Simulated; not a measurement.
# CH$_{2}$F$_{3}$: geometry relaxation (part 1 of 2)

System: CH$_{2}$F$_{3}$, multiplicity 2.
Method: UKS PBE0-D4/def2-SVP.

The input holds or restrains some coordinates. Figures and captions count atoms from 1; the log counts them from 0 in places.

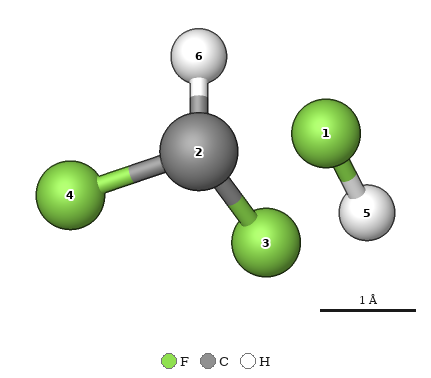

The starting structure (ball-and-stick view, seen at a tilt; atoms are numbered from 1 in the order of the input). Bond lengths as drawn: C–F 1.40 to 1.49 Å, C–H 1.09 Å and F–H 1.13 Å.

## Results in brief

| quantity | value |
| --- | --- |
| outcome | converged under the restraints of the input |
| total energy | −9200.4775 eV |
| mean-field energy | −9200.4336 eV |
| dispersion energy | −0.0440 eV |
| ⟨S²⟩ | 0.752 |
| SCF solution under orbital rotations | stable |
| largest force (length of the vector) at the end, held atoms and coordinates included | 5.312 eV/Å |
| dipole moment | 3.36 D |
| hardware | 4 threads of Arm Neoverse V1, 23 GiB of memory available, shared host |
| wall time | 20 s (CPU time 71 s) |
| peak memory | 0.16 GiB |

## Input
```yaml
crystal:
  periodic: [false, false, false]
  atoms:
    - {symbol: F, position_ang: [-0.418700, 1.047600, -0.743500]}
    - {symbol: C, position_ang: [0.277400, 0.109400, 0.330300]}
    - {symbol: F, position_ang: [-0.129400, -0.958700, -0.479900]}
    - {symbol: F, position_ang: [1.298000, -0.672200, 1.089600]}
    - {symbol: H, position_ang: [-0.625100, 0.111600, -1.335400]}
    - {symbol: H, position_ang: [-0.402100, 0.362200, 1.139000]}
basis:
  gaussian: {orbitals: def2-SVP}
magnetization: {spin_polarized: true, initial_magnetization: 1}
hamiltonian: {xc: pbe0, dispersion: d4}
relax: {f_tol: 0.04, max_steps: 150, escape_saddle: false, constraints: [{distance: [0, 4]}, {distance: [0, 1]}]}
```

Launch command:
```bash
dft run in.yaml --threads 4 --pin off --events-out ev --progress --plain --max-ram 9574MiB
```

## Output
```
Functional definition: PBE0
  name "PBE0"
  cite "Adamo & Barone, J. Chem. Phys. 110, 6158 (1999) doi:10.1063/1.478522"
  cite "Perdew, Burke & Ernzerhof, Phys. Rev. Lett. 77, 3865 (1996) doi:10.1103/PhysRevLett.77.3865"
  parent pbe
  parameter a = 0.25
  parameter kappa = 0.804
  parameter beta = 0.06672455060314922
  exchange = (1 - a)*pbe_x(kappa = kappa, mu = beta*pi^2/3) + a*exact_x
  correlation = pbe_c(beta = beta)
704 factors; integrals over basis functions are off by at most 4.0e-4 eV
mean field evaluation 1: about -9196.3656 eV, gradient 2.4e1 eV
mean field evaluation 2: about -9195.1059 eV, gradient 3.2e1 eV
mean field evaluation 4: about -9198.2665 eV, gradient 1.5e0 eV
mean field evaluation 8: about -9198.3149 eV, gradient 6.6e-2 eV
mean field evaluation 16: about -9198.3150 eV, gradient 3.0e-5 eV
mean field -9198.31496119 eV, -338.0318399821 hartree, gradient 3.0e-5 eV, S^2 0.752832; 0 other end points of the search recorded, 0 dependent functions left out
the calculation of the forces begins
reference -9198.31497566 eV, -338.0318405137 hartree; 18, 17 occupied and 48, 49 virtual orbitals, 704 factors
relax step   1: F+E_penalty+E_count = -9198.36097796 eV  Δ(F+E_penalty+E_count) = +0.000e0 eV  max|allowed force component| = 1.201e0 eV/Å  Δτ_max = 0.0000 Å  (28 SCF iters, accepted)
  distance F 0 - H 4 held at 1.126518 Å   reaction = +3.4873e0 eV/Å
  distance F 0 - C 1 held at 1.586764 Å   reaction = -6.7975e0 eV/Å
these checks for a lower state are left out or cut short: starts, cluster_reference, orbital_swaps, neighbouring_geometries, increment
704 factors; integrals over basis functions are off by at most 4.1e-4 eV
mean field -9198.40509264 eV, -338.0351522518 hartree, gradient 2.1e-5 eV, S^2 0.752840; 0 other end points of the search recorded, 0 dependent functions left out
[... from here on the field's lines of each further geometry are left out, up to the last ...]
relax step   2: F+E_penalty+E_count = -9198.45116088 eV  Δ(F+E_penalty+E_count) = -9.018e-2 eV  max|allowed force component| = 9.443e-1 eV/Å  Δτ_max = 0.0419 Å  (33 SCF iters, accepted)
relax step   3: F+E_penalty+E_count = -9198.53810555 eV  Δ(F+E_penalty+E_count) = -8.694e-2 eV  max|allowed force component| = 6.187e-1 eV/Å  Δτ_max = 0.0858 Å  (32 SCF iters, accepted)
relax step   4: F+E_penalty+E_count = -9198.57592873 eV  Δ(F+E_penalty+E_count) = -3.782e-2 eV  max|allowed force component| = 4.195e-1 eV/Å  Δτ_max = 0.0324 Å  (33 SCF iters, accepted)
relax step   5: F+E_penalty+E_count = -9198.61729226 eV  Δ(F+E_penalty+E_count) = -4.136e-2 eV  max|allowed force component| = 9.264e-1 eV/Å  Δτ_max = 0.1403 Å  (33 SCF iters, accepted)
relax step   6: F+E_penalty+E_count = -9198.64453037 eV  Δ(F+E_penalty+E_count) = -2.724e-2 eV  max|allowed force component| = 2.474e-1 eV/Å  Δτ_max = 0.0246 Å  (34 SCF iters, accepted)
relax step   7: F+E_penalty+E_count = -9198.66211277 eV  Δ(F+E_penalty+E_count) = -1.758e-2 eV  max|allowed force component| = 3.324e-1 eV/Å  Δτ_max = 0.0314 Å  (33 SCF iters, accepted)
relax step   8: F+E_penalty+E_count = -9198.70189355 eV  Δ(F+E_penalty+E_count) = -3.978e-2 eV  max|allowed force component| = 7.058e-1 eV/Å  Δτ_max = 0.0349 Å  (34 SCF iters, accepted)
relax step   9: F+E_penalty+E_count = -9199.02602201 eV  Δ(F+E_penalty+E_count) = -3.241e-1 eV  max|allowed force component| = 1.904e0 eV/Å  Δτ_max = 0.1219 Å  (39 SCF iters, accepted)
relax step  10: F+E_penalty+E_count = -9199.90713753 eV  Δ(F+E_penalty+E_count) = -8.811e-1 eV  max|allowed force component| = 1.641e0 eV/Å  Δτ_max = 0.1975 Å  (38 SCF iters, accepted)
relax step  11: F+E_penalty+E_count = -9200.21925049 eV  Δ(F+E_penalty+E_count) = -3.121e-1 eV  max|allowed force component| = 1.480e0 eV/Å  Δτ_max = 0.1950 Å  (38 SCF iters, accepted)
relax step  12: F+E_penalty+E_count = -9200.31754401 eV  Δ(F+E_penalty+E_count) = -9.829e-2 eV  max|allowed force component| = 1.653e0 eV/Å  Δτ_max = 0.1313 Å  (31 SCF iters, accepted)
relax step  13: F+E_penalty+E_count = -9200.32822598 eV  Δ(F+E_penalty+E_count) = -1.068e-2 eV  max|allowed force component| = 2.628e0 eV/Å  Δτ_max = 0.1020 Å  (33 SCF iters, accepted)
relax step  14: F+E_penalty+E_count = -9200.41206586 eV  Δ(F+E_penalty+E_count) = -8.384e-2 eV  max|allowed force component| = 2.698e-1 eV/Å  Δτ_max = 0.0418 Å  (31 SCF iters, accepted)
relax step  15: F+E_penalty+E_count = -9200.42902893 eV  Δ(F+E_penalty+E_count) = -1.696e-2 eV  max|allowed force component| = 1.526e-1 eV/Å  Δτ_max = 0.0655 Å  (32 SCF iters, accepted)
relax step  16: F+E_penalty+E_count = -9200.44716631 eV  Δ(F+E_penalty+E_count) = -1.814e-2 eV  max|allowed force component| = 6.911e-1 eV/Å  Δτ_max = 0.1879 Å  (32 SCF iters, accepted)
relax step  17: F+E_penalty+E_count = -9200.46081550 eV  Δ(F+E_penalty+E_count) = -1.365e-2 eV  max|allowed force component| = 2.627e-1 eV/Å  Δτ_max = 0.0811 Å  (31 SCF iters, accepted)
relax step  18: F+E_penalty+E_count = -9200.46995250 eV  Δ(F+E_penalty+E_count) = -9.137e-3 eV  max|allowed force component| = 2.251e-1 eV/Å  Δτ_max = 0.1489 Å  (33 SCF iters, accepted)
relax step  19: F+E_penalty+E_count = -9200.46642105 eV  Δ(F+E_penalty+E_count) = +3.531e-3 eV  max|allowed force component| = 4.549e-1 eV/Å  Δτ_max = 0.1419 Å  (32 SCF iters, rejected (line search))
relax step  20: F+E_penalty+E_count = -9200.47632599 eV  Δ(F+E_penalty+E_count) = -6.373e-3 eV  max|allowed force component| = 5.892e-2 eV/Å  Δτ_max = 0.0478 Å  (34 SCF iters, accepted)
relax step  21: F+E_penalty+E_count = -9200.47678356 eV  Δ(F+E_penalty+E_count) = -4.576e-4 eV  max|allowed force component| = 2.126e-1 eV/Å  Δτ_max = 0.0675 Å  (32 SCF iters, accepted)
relax step  22: F+E_penalty+E_count = -9200.47732905 eV  Δ(F+E_penalty+E_count) = -5.455e-4 eV  max|allowed force component| = 7.391e-2 eV/Å  Δτ_max = 0.0145 Å  (33 SCF iters, accepted)
the calculation of the forces begins
reference -9200.43355312 eV, -338.1096967995 hartree; 18, 17 occupied and 48, 49 virtual orbitals, 705 factors
relax step  23: F+E_penalty+E_count = -9200.47751657 eV  Δ(F+E_penalty+E_count) = -1.875e-4 eV  max|allowed force component| = 7.329e-3 eV/Å  Δτ_max = 0.0115 Å  (33 SCF iters, accepted)
  distance F 0 - H 4 held at 1.126518 Å   reaction = -4.1936e0 eV/Å
  distance F 0 - C 1 held at 1.586764 Å   reaction = +2.8638e0 eV/Å
705 factors; integrals over basis functions are off by at most 1.1e-3 eV
mean field evaluation 192: about -9200.4335 eV, gradient 4.8e-5 eV
```

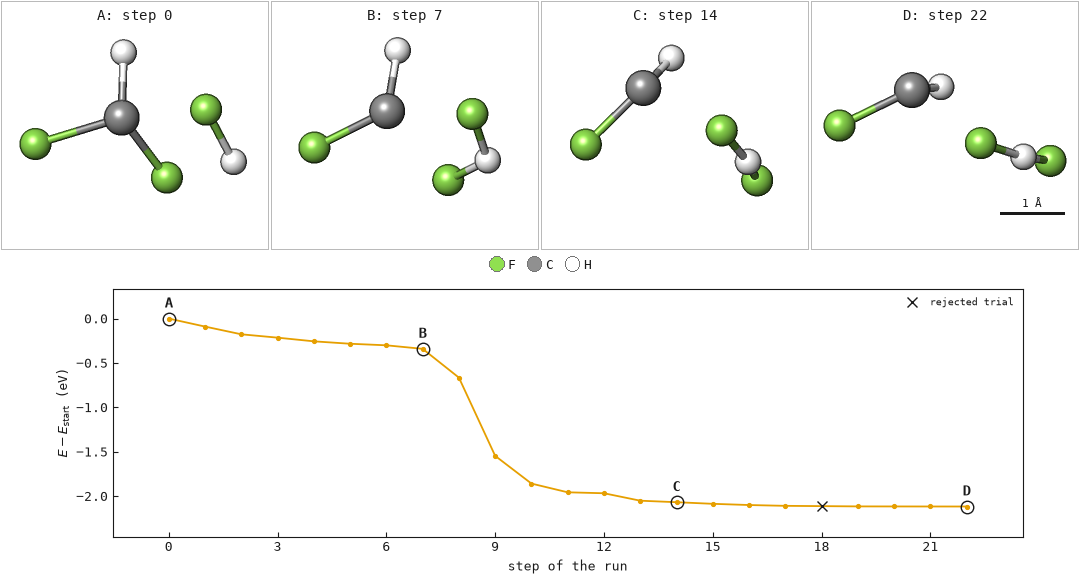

Frames of the restrained relaxation (ball-and-stick view, seen at a tilt) above the curves, on which the letters mark them (the first geometry is step 0 here and step 1 in the log).

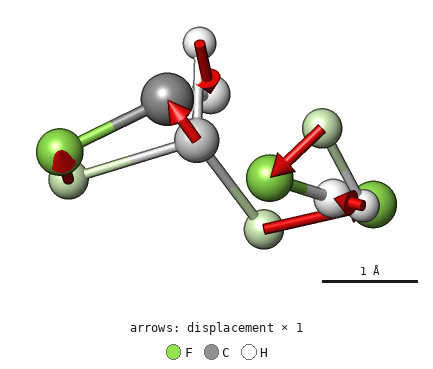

Start (faint) and end (solid) with the displacements as red arrows, at true length (ball-and-stick view, seen at a tilt). The two geometries are laid on each other by the best rigid fit. The largest move after the best rigid fit is that of F3, 1.19 Å. Largest moves by element: F 1.19 Å, H 0.77 Å, C 0.54 Å. Among the contacts that change: C2–F3 1.401 → 2.633 Å, F3–H5 1.457 → 1.030 Å, C2–F4 1.493 → 1.273 Å, C2–H6 1.086 → 1.103 Å. New bonds form: F3–H5 (1.46 → 1.03 Å). Bonds break: C2–F3 (1.40 → 2.63 Å). Among the angles that change: F4–C2–H6 99.8° → 120.7°. Over 22 geometry steps the energy falls by 2.117 eV. Largest force component left free by the constraints: 1.2 eV/Å at the start, 0.0073 eV/Å at the end. The line search rejected the trial step at point 18 (counted from 0) and went back. (Atoms are counted from 1 in the order of the input.)

```
mean field -9200.43354021 eV, -338.1096963251 hartree, gradient 1.8e-5 eV, S^2 0.752142; 1 other end points of the search recorded, 0 dependent functions left out
the calculation of the forces begins
reference -9200.43355312 eV, -338.1096967995 hartree; 18, 17 occupied and 48, 49 virtual orbitals, 705 factors
Total energy: -9200.47752948 eV, -338.1113129008 hartree
Atom 0 at     0.254475     0.658804    -0.828212 Å, force     2.981005     2.676964     3.488391 eV/Å
Atom 1 at     0.332471     0.470346     0.745389 Å, force    -0.141205     0.344211    -2.834215 eV/Å
Atom 2 at    -1.177278    -0.928085    -0.896408 Å, force     0.000344    -0.001209    -0.000510 eV/Å
Atom 3 at     1.545908     0.238897     1.051875 Å, force     0.001468     0.002743    -0.005989 eV/Å
Atom 4 at    -0.506920    -0.153221    -1.001229 Å, force    -2.837710    -3.019855    -0.640348 eV/Å
Atom 5 at    -0.448556    -0.286841     0.928685 Å, force    -0.003903    -0.002854    -0.007329 eV/Å
Dipole moment:     0.360422     0.305326     0.515535 e Å
```

## Trajectory as extended XYZ (Å, eV, eV/Å), 23 frames, from step=1 to step=23
```
6
Properties=species:S:1:pos:R:3:forces:R:3 step=1 energy=-9198.36098
F    -0.4187    1.0476   -0.7435   -3.1643   0.7459  -5.7657
C     0.2774    0.1094    0.3303    4.1826  -4.2465   4.9139
F    -0.1294   -0.9587   -0.4799   -0.6425  -0.4949  -0.6823
F     1.2980   -0.6722    1.0896   -0.8007   1.1123  -0.7110
H    -0.6251    0.1116   -1.3354    0.8486   2.7800   2.1768
H    -0.4021    0.3622    1.1390   -0.4236   0.1032   0.0683
6
Properties=species:S:1:pos:R:3:forces:R:3 step=2 energy=-9198.45116
F    -0.3978    1.0540   -0.7312   -3.2918   0.8727  -6.0321
C     0.2790    0.0876    0.3299    3.8784  -3.9276   5.1631
F    -0.1620   -0.9773   -0.4864   -0.3971  -0.2775  -0.4433
F     1.3078   -0.6341    1.0751   -0.7942   0.6365  -0.7011
H    -0.6078    0.1140   -1.3154    0.7958   2.7565   2.0567
H    -0.4190    0.3558    1.1280   -0.1911  -0.0605  -0.0434
6
Properties=species:S:1:pos:R:3:forces:R:3 step=3 energy=-9198.53811
F    -0.3620    1.0551   -0.7208   -3.4266   1.4127  -6.2597
C     0.2983    0.0865    0.3486    2.2834  -3.3646   4.7294
F    -0.2038   -0.9931   -0.4972   -0.1433   0.0909  -0.3455
F     1.2806   -0.5782    1.0160    0.6054  -0.5192   0.2119
H    -0.5725    0.0960   -1.2728    0.6982   2.4053   1.8258
H    -0.4405    0.3336    1.1264   -0.0171  -0.0251  -0.1618
```
